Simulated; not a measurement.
# Refractive index and extinction of PbTe

PbTe, cubic, space group Fm3̄m (No. 225), with a = 6.444 Å. The run used PBEsol, from independent transitions between the bands, on a mesh of 10 × 10 × 10 k-points with the bands interpolated in between, with Gaussian lines of 0.17 eV full width. The curves follow from the dielectric function.

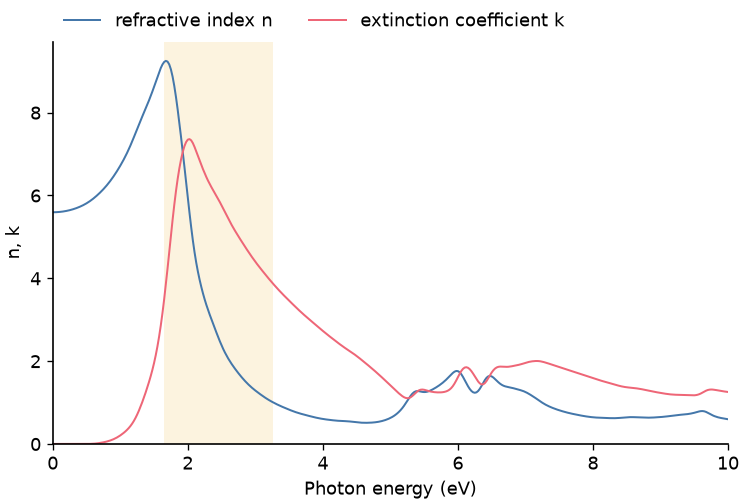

n is largest at 1.7 eV, with 9.25. k, which sets how fast the wave dies away, is largest at 2.0 eV (7.36). Visible light is shaded.

Local fields are left out. PBEsol as a rule gives too small a gap, while the missing spin–orbit coupling, sizeable for Pb and Te, as a rule widens it.

Unless a measurement is named, the values are calculated.

Cost of the run (SCF, optical response and bands, PBEsol, TePb, 2 atoms, k-mesh 6×6×6, cutoff 420 eV, dense mesh 10×10×10): 9.1 s of wall time on 4 threads of Arm Neoverse V2, shared host.
